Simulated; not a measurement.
Single-point calculation, with input and output: Rh4H

- system: Rh4H (slab, 5 atoms in the cell)
- method: DFT, PBEsol, plane waves, PAW, Ueff = 1 eV on Rh d, no spin polarisation

The structure derives from an entry of the Crystallography Open Database. Figures and captions count atoms from 1; the log counts them from 0 in places.

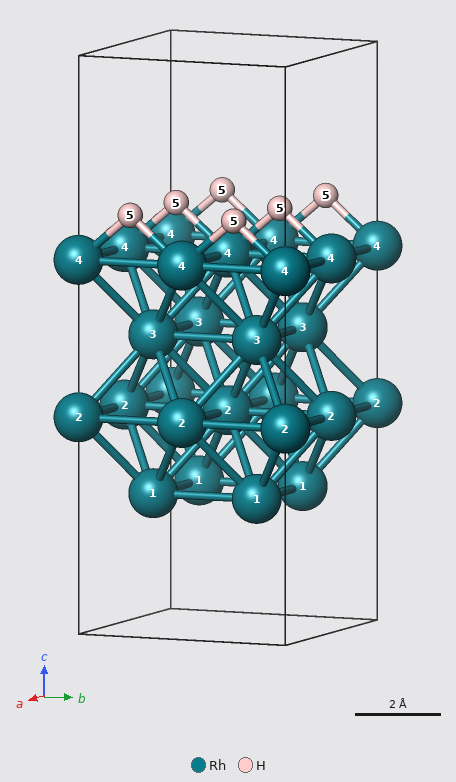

*The input geometry (ball-and-stick view of the 2 × 2 repeat of the cell, with the vacuum cut short, seen slightly off an axis; atoms are numbered from 1 in the order of the input).*

Near neighbours in the crystal (not all of them lie inside the picture): Rh has 8 Rh at 2.67 Å; Rh has 12 Rh at 2.65 to 2.67 Å; Rh has 2 H at 1.75 Å and 8 Rh at 2.65 to 2.67 Å; H has 2 Rh at 1.75 Å.

### Input
```yaml
crystal:
  lattice:
    - [2.6728587948, 0.0, 0.0]
    - [0.0, 2.6728587948, 0.0]
    - [0.0, 0.0, 24.6699897369]
  atoms:
    - { symbol: Rh, position: [0.5, 0.5, 0.3445481774] }
    - { symbol: Rh, position: [0.0, 0.0, 0.4211593394] }
    - { symbol: Rh, position: [0.5, 0.5, 0.4977498167] }
    - { symbol: Rh, position: [0.0, 0.0, 0.5730187329] }
    - { symbol: H, position: [0.0, 0.5, 0.6186702907] }
basis:
  ecutwfc: 420
kpoints:
  mp_grid: { grid: [11, 11, 1] }
hamiltonian:
  xc: pbesol
  hubbard: { sites: [{ species: Rh, l: d, u_eff: 1.0 }], double_counting: amf }
scf:
  occupations: { method: gaussian, width: 0.1 }
output:
  forces: true
  eigenvalues: true
efield:
  axis: 3
  dipole_correction: true
  ramp_width: 0.04
```

Hardware: 1 thread of Arm Neoverse V1, 24 GiB of memory available, shared host.

Launch command:
```bash
dft run input.yaml --threads 1 --pin off --max-ram 2560MiB --backend cpu --events-out ev --progress --plain --runs-dir out
```

### Log
```
Rh: projections on atomic orbitals take those of the free atom [Ar 3d10] 4s2 4p6 4d8 5s1, of charge +0.00 (hamiltonian.pseudopotentials.projection_atoms); the dataset's partial waves leave at most 8.9e-6 of an orbital's norm unspanned inside its sphere
H: projections on atomic orbitals take those of the free atom 1s1, of charge +0.00 (hamiltonian.pseudopotentials.projection_atoms); the dataset's partial waves leave at most 1.2e-11 of an orbital's norm unspanned inside its sphere
Engine: dft, aarch64-unknown-linux-gnu
Pseudopotentials: kind: paw
Pseudopotential: Rh, paw, valence charge 17, recommended cutoff 420 eV (normal), Rh.paw
Pseudopotential: H, paw, valence charge 1, recommended cutoff 420 eV (normal), H.paw
Functional definition: PBEsol
  exchange = pbesol_x
  correlation = pbesol_c
Crystal: 5 atoms, lattice volume = 176.247 Å³
Basis set: ecut = 420 eV, 3439 PW (Γ), exchange–correlation on 36×36×360 points (8 copies of the dense FFT grid, shifted against one another)
Bands: 42, of which v1, the nominal top of the filled ones, is band 35 counted from 1 (34 counted from 0)
Symmetry: 4 space group operations
Space group: Pmm2 (ITA 25), of the structure as read, at distance tolerance 5.6e-5 Å
k-points: 36 of 121
Non-local potential: Rh, projectors of the file, l = 0: 3, l = 1: 2, l = 2: 2, l = 3: 1
Non-local potential: H, projectors of the file, l = 0: 2, l = 1: 1
PAW form: soft (Blöchl's): semilocal exchange-correlation on the pseudo side does not see the compensation charge
PAW frozen core: Rh, regenerated for the run's functional, and the local potential with it (the file was generated under x = pbe(κ = 0.804, μ = 0.2195149727645171), c = pbe(β = 0.06672455060314922))
PAW one-centre angular grid: Rh, 590 points (default); XC on 64 Gauss nodes
PAW one-centre angular grid: H, 110 points (default); XC on 64 Gauss nodes
Initial density: superposition of atomic densities (neutral atoms: chi_scale 0, normalization atom)
Initial wavefunctions: pseudopotential atomic-orbital guess
Functional: x = pbesol(κ = 0.804, μ = 0.12345679012345678), c = pbesol(β = 0.046)
SCF iter   1: F=—  HF=-25371.250596 eV  |F-HF|=—  |Δ(HF+E_count)|=         —  Δρ=7.17e-2  dr2=1.15e1  ethr=3.10e-3  p=0.000 e·Å  D=7.20e-7 V/Å  ΔV_dip=-0.00 eV  dr2_dipole=1.47e0  V_vac-E_F(+/−)=5.94/5.94 eV  ⟨swp⟩=9.3  Hψ=7162  notcnv=0
efield: sawtooth ramp at fractional position 0.9616 (placed from the atoms, in the widest stretch of the axis that holds none; the zero of the levels goes with the place), width 0.0400; the density the first Hamiltonian is built on has a dipole p = 0.000 e·Å; the dipole correction subtracts the counter field D = 7.20e-7 V/Å, which shifts the + side's vacuum level by -0.00 eV against the − side's; the planar-averaged density in the ramp window peaks in size at 3.8e-6 e/Å³
preconditioner: auto → LDOS  [metal: Δε(μ)=0.036 eV  Ē_g=6.249 eV  σ=0.100 eV  W_gap=0.20  n_scr=18 (ndim 8)  ℏωp=17.0 eV  f_vac=0.608  D(μ)=5.18/eV (n_scr^D=18)  β→1.0]
SCF iter   2: F=—  HF=-25368.592996 eV  |F-HF|=—  |Δ(HF+E_count)|=    2.66e0  Δρ=3.06e-2  dr2=3.15e0  ethr=3.10e-3  p=-0.017 e·Å  D=-1.70e-2 V/Å  ΔV_dip=0.42 eV  dr2_dipole=4.34e-1  V_vac-E_F(+/−)=6.09/5.67 eV  ⟨swp⟩=2.4  Hψ=3190  notcnv=0  defer=57
SCF iter   3: F=—  HF=-25368.744790 eV  |F-HF|=—  |Δ(HF+E_count)|=   1.52e-1  Δρ=1.39e-2  dr2=3.77e-1  ethr=3.10e-3  p=-0.011 e·Å  D=-1.11e-2 V/Å  ΔV_dip=0.27 eV  dr2_dipole=4.56e-2  V_vac-E_F(+/−)=5.85/5.58 eV  ⟨swp⟩=2.2  Hψ=1975  notcnv=0  defer=54
SCF iter   4: F=—  HF=-25368.779626 eV  |F-HF|=—  |Δ(HF+E_count)|=   3.48e-2  Δρ=9.23e-3  dr2=2.72e-1  ethr=5.47e-4  p=-0.014 e·Å  D=-1.47e-2 V/Å  ΔV_dip=0.36 eV  dr2_dipole=1.89e-2  V_vac-E_F(+/−)=5.83/5.47 eV  ⟨swp⟩=2.2  Hψ=2814  notcnv=0  defer=54
SCF iter   5: F=—  HF=-25368.768427 eV  |F-HF|=—  |Δ(HF+E_count)|=   1.12e-2  Δρ=4.12e-3  dr2=8.74e-2  ethr=3.95e-4  p=-0.015 e·Å  D=-1.51e-2 V/Å  ΔV_dip=0.37 eV  dr2_dipole=1.69e-2  V_vac-E_F(+/−)=5.73/5.36 eV  ⟨swp⟩=1.6  Hψ=1500  notcnv=0  defer=54
SCF iter   6: F=—  HF=-25368.772582 eV  |F-HF|=—  |Δ(HF+E_count)|=   4.15e-3  Δρ=4.45e-3  dr2=1.69e-1  ethr=1.27e-4  p=-0.017 e·Å  D=-1.72e-2 V/Å  ΔV_dip=0.42 eV  dr2_dipole=3.83e-2  V_vac-E_F(+/−)=5.72/5.30 eV  ⟨swp⟩=1.8  Hψ=1665  notcnv=0  defer=50
SCF iter   7: F=—  HF=-25368.768823 eV  |F-HF|=—  |Δ(HF+E_count)|=   3.76e-3  Δρ=2.12e-3  dr2=1.42e-2  ethr=1.27e-4  p=-0.018 e·Å  D=-1.88e-2 V/Å  ΔV_dip=0.46 eV  dr2_dipole=1.16e-3  V_vac-E_F(+/−)=5.72/5.25 eV  ⟨swp⟩=1.4  Hψ=1508  notcnv=0  defer=50
SCF iter   8: F=—  HF=-25368.768000 eV  |F-HF|=—  |Δ(HF+E_count)|=   8.23e-4  Δρ=1.09e-3  dr2=2.53e-3  ethr=2.06e-5  p=-0.020 e·Å  D=-2.01e-2 V/Å  ΔV_dip=0.49 eV  dr2_dipole=4.02e-4  V_vac-E_F(+/−)=5.75/5.25 eV  ⟨swp⟩=2.0  Hψ=2058  notcnv=0  defer=50
SCF iter   9: F=—  HF=-25368.768289 eV  |F-HF|=—  |Δ(HF+E_count)|=   2.90e-4  Δρ=6.22e-4  dr2=7.78e-4  ethr=3.67e-6  p=-0.019 e·Å  D=-1.97e-2 V/Å  ΔV_dip=0.49 eV  dr2_dipole=2.32e-5  V_vac-E_F(+/−)=5.74/5.26 eV  ⟨swp⟩=2.1  Hψ=2154  notcnv=0  defer=50
SCF iter  10: F=—  HF=-25368.768322 eV  |F-HF|=—  |Δ(HF+E_count)|=   3.29e-5  Δρ=2.56e-4  dr2=7.78e-5  ethr=1.13e-6  p=-0.019 e·Å  D=-1.95e-2 V/Å  ΔV_dip=0.48 eV  dr2_dipole=5.13e-7  V_vac-E_F(+/−)=5.75/5.27 eV  ⟨swp⟩=1.5  Hψ=1574  notcnv=0  defer=50
SCF iter  11: F=—  HF=-25368.768345 eV  |F-HF|=—  |Δ(HF+E_count)|=   2.29e-5  Δρ=1.37e-4  dr2=2.78e-5  ethr=1.13e-7  p=-0.019 e·Å  D=-1.91e-2 V/Å  ΔV_dip=0.47 eV  dr2_dipole=3.08e-6  V_vac-E_F(+/−)=5.74/5.27 eV  ⟨swp⟩=2.1  Hψ=2135  notcnv=0  defer=50
SCF iter  12: F=—  HF=-25368.768357 eV  |F-HF|=—  |Δ(HF+E_count)|=   1.21e-5  Δρ=7.34e-5  dr2=7.92e-6  ethr=4.03e-8  p=-0.019 e·Å  D=-1.90e-2 V/Å  ΔV_dip=0.47 eV  dr2_dipole=2.56e-7  V_vac-E_F(+/−)=5.74/5.27 eV  ⟨swp⟩=2.0  Hψ=1937  notcnv=0  defer=50
SCF iter  13: F=—  HF=-25368.768361 eV  |F-HF|=—  |Δ(HF+E_count)|=   3.96e-6  Δρ=4.34e-5  dr2=3.09e-6  ethr=1.15e-8  p=-0.018 e·Å  D=-1.90e-2 V/Å  ΔV_dip=0.47 eV  dr2_dipole=6.40e-7  V_vac-E_F(+/−)=5.74/5.27 eV  ⟨swp⟩=2.4  Hψ=2209  notcnv=0  defer=52
SCF iter  14: F=—  HF=-25368.768361 eV  |F-HF|=—  |Δ(HF+E_count)|=   3.75e-7  Δρ=2.31e-5  dr2=7.06e-7  ethr=4.47e-9  p=-0.018 e·Å  D=-1.89e-2 V/Å  ΔV_dip=0.47 eV  dr2_dipole=3.49e-8  V_vac-E_F(+/−)=5.74/5.28 eV  ⟨swp⟩=2.0  Hψ=2057  notcnv=0  defer=52
SCF iter  15: F=—  HF=-25368.768362 eV  |F-HF|=—  |Δ(HF+E_count)|=   4.01e-7  Δρ=1.06e-5  dr2=1.76e-7  ethr=1.02e-9  p=-0.018 e·Å  D=-1.89e-2 V/Å  ΔV_dip=0.47 eV  dr2_dipole=1.14e-8  V_vac-E_F(+/−)=5.74/5.28 eV  ⟨swp⟩=2.1  Hψ=2078  notcnv=0  defer=52
SCF iter  16: F=-25368.768362 eV  HF=-25368.768362 eV  |F-HF|=2.37e-7  |Δ(HF+E_count)|=   4.72e-7  Δρ=5.84e-6  dr2=7.10e-8  ethr=1.45e-10  p=-0.018 e·Å  D=-1.89e-2 V/Å  ΔV_dip=0.47 eV  dr2_dipole=5.48e-9  V_vac-E_F(+/−)=5.74/5.28 eV  ⟨swp⟩=13.9  Hψ=6665  notcnv=0
SCF 1 converged in 16 iterations: F = -25368.768362 eV  dr2 = 7.10e-8
  greatest PAW one-centre occupation: 1.000 electrons in one spin orbital (limit 2), on the Rh atom at site 2 (counted from 0), in its partial waves of l = 0
```

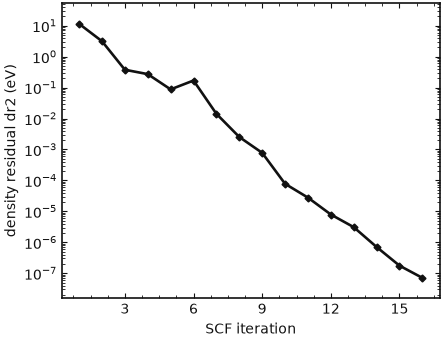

*Convergence of the self-consistent field: density residual dr2 against the SCF iteration.*

The residual falls almost steadily, with no more than small rises.

```
SCF converged after 16 iterations
Free energy (F): -25368.768362 eV
Harris-Foulkes:  -25368.768362 eV  (|F-HF|=2.37e-7)
Internal energy: -25368.735887 eV  (E = F + TS)
E sigma→0 (E₀):  -25368.752125 eV
Entropy (-TS):   -0.032475 eV (-6.495 meV/atom)
Fermi energy:    3.248609 eV
Dipole field:    D = -0.018994 V/Å  (p = -0.018500 e·Å, saw-weighted, corrected)
Work function:   Φ+ = 5.7438 eV   Φ− = 5.2752 eV
Levels:          The Fermi level and band energies are counted from a zero that moves with the ramp; work functions are not
--- Per-component energies (eV) ---
  E_band       = -1627.579908
  E_kinetic    = 2304.144248
  E_local      = -126255.521991  (includes V_loc(G=0)·N_el)
  E_nonlocal   = 1429.401625
  E_hartree    = 61551.780741
  E_xc         = -888.499838
  E_vxc        = -1119.628118  (∫ρ·V_xc dr)
  E_hubbard    = -0.047836  (on-site DFT+U / exact-exchange correction)
  E_vhub       = -0.095669  (the Hubbard potential's part of the band-sum identity)
  E_paw        = -14096.818126  (= ΣΔE_a)
  E_vpaw       = -1088.814574  (= ΣTr[D̂ρ^β])
  E_aug_tail   = 0.002259  (compensation charges beyond the density's cutoff)
  E_efield     = 0.000176  (sawtooth field / dipole correction)
  E_vefield    = -0.652036  (∫n·V_field dr)
  E_ewald      = 50585.718056
  E_core_change = 1.104799  (= ΣΔE_core)
  E_smearing   = -0.032475  (= −TS)
  E_closure    = -0.000000  (closes the sum)
  Σ components = -25368.768362   (vs F -25368.768362, Δ=0.00e0)
DFT+U double counting: amf (around mean field; hamiltonian.hubbard.double_counting)
--- Forces (eV/Å), atoms counted from 1 ---
  atom   1  Rh     0.00000000     0.00000000     0.58897112
  atom   2  Rh     0.00000000     0.00000000    -0.60962986
  atom   3  Rh     0.00000000     0.00000000     0.00930383
  atom   4  Rh     0.00000000     0.00000000     0.02202620
  atom   5  H      0.00000000     0.00000000    -0.01072363
  max |Σ_I F_I| component: 5.23e-5 eV/Å
--- Band table (eV; the first three rows and the last of 36) ---
  k-point 0: bands = ["-75.6269", "-75.5360", "-75.1062", "-74.8506", "-43.7225", "-43.3768", "-43.3539", "-43.3443", "-43.2014", "-43.2011", "-42.9023", "-42.8851", "-42.7674", "-42.6158", "-42.5990", "-42.5978", "-4.5039", "-3.4632", "-2.9929", "-2.5426", "-2.0543", "-1.7109", "-0.8770", "-0.1673", "0.3569", "0.4696", "0.4942", "1.5627", "1.6344", "1.6346", "1.9765", "2.3828", "2.9454", "2.9779", "3.0501", "3.2328", "3.6277", "3.8897", "3.9884", "4.0365", "5.3965", "8.5102"]
  k-point 1: bands = ["-75.6219", "-75.5338", "-75.1031", "-74.8475", "-43.7146", "-43.4297", "-43.3477", "-43.3266", "-43.2405", "-43.2000", "-42.9359", "-42.8790", "-42.7656", "-42.6317", "-42.6120", "-42.5956", "-4.2764", "-3.2712", "-2.8285", "-2.3965", "-1.8835", "-1.6572", "-0.8901", "-0.1824", "0.2391", "0.5351", "0.5702", "1.3343", "1.5089", "1.7475", "2.1074", "2.3773", "2.3795", "2.5478", "3.1424", "3.3181", "3.4480", "3.7572", "4.1058", "4.2639", "6.3245", "8.7026"]
  k-point 2: bands = ["-75.6081", "-75.5285", "-75.0947", "-74.8391", "-43.6978", "-43.5282", "-43.3351", "-43.3304", "-43.3264", "-43.1978", "-43.0185", "-42.8705", "-42.7606", "-42.7147", "-42.6057", "-42.5898", "-3.6517", "-2.8419", "-2.5074", "-1.8931", "-1.6985", "-1.5016", "-0.7478", "-0.1334", "0.3780", "0.4764", "0.6263", "1.1073", "1.1989", "1.5726", "1.9262", "2.0361", "2.2873", "2.2958", "3.1096", "3.1205", "3.2557", "3.7453", "4.0893", "5.3623", "7.6868", "9.2737"]
  k-point 35: bands = ["-75.5178", "-75.4784", "-75.0290", "-74.7727", "-43.7746", "-43.7527", "-43.5651", "-43.5397", "-43.4339", "-43.3840", "-43.2586", "-43.1074", "-42.9489", "-42.9480", "-42.8617", "-42.5763", "-2.8058", "-2.7460", "-2.5684", "-2.3102", "-1.6963", "-1.5865", "-1.4295", "-0.8875", "0.0839", "1.0868", "2.2499", "2.4909", "2.6353", "3.2382", "3.3729", "3.4957", "3.9574", "4.1374", "4.4170", "4.6977", "5.7159", "7.7748", "8.9586", "10.4130", "11.7221", "12.9993"]
Occupation matrices written to [file]
```

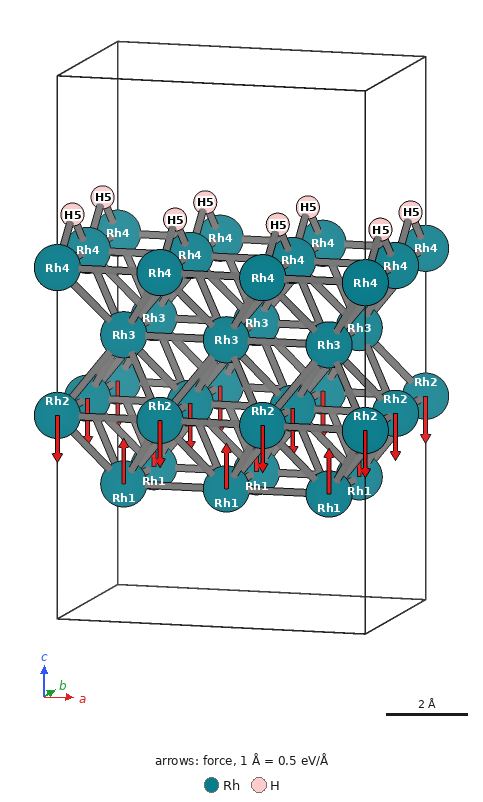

*Forces on the atoms as red arrows (ball-and-stick view of the 3 × 2 repeat of the cell, with the vacuum cut short, seen slightly off an axis; atoms are numbered from 1 in the order of the input); the smallest are left out.*

The largest act on Rh2 (0.61 eV/Å); Rh1 (0.59 eV/Å). The geometry is not a stationary point of this energy.

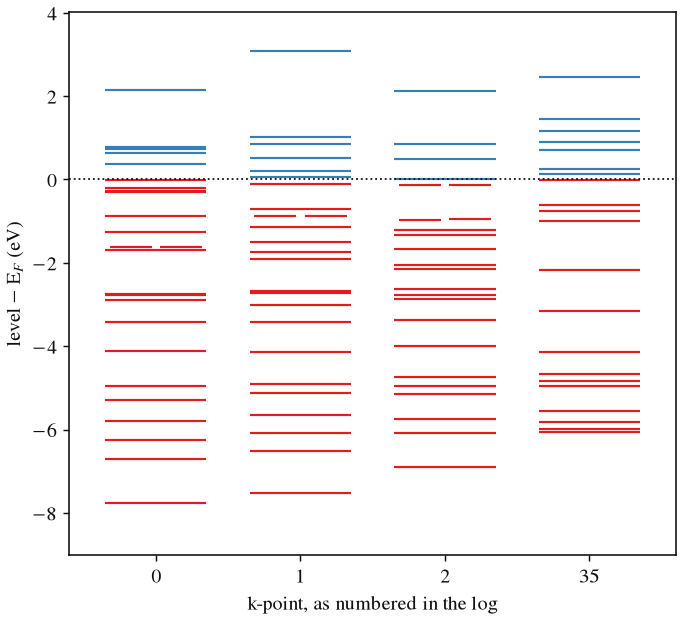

*Kohn–Sham levels near the Fermi level (dotted) at the few k-points that the log prints; levels within 0.02 eV of each other stand side by side.*

The system is metallic on the full mesh.

### Key numbers

| quantity | value |
| --- | --- |
| outcome | converged |
| electrons treated | 69 |
| free energy | −25368.7684 eV |
| Fermi energy | 3.249 eV |
| gap on the k-point mesh | none (metallic) |
| largest force (length of the vector) | 0.610 eV/Å |
| wall time | 50 s |
| peak memory | 0.54 GiB |

Settings chosen away from the usual ones: hamiltonian.hubbard set to {"sites": [{"species": "Rh", "l": "d", "u_eff": 1.0}], "double_counting": "amf"}.
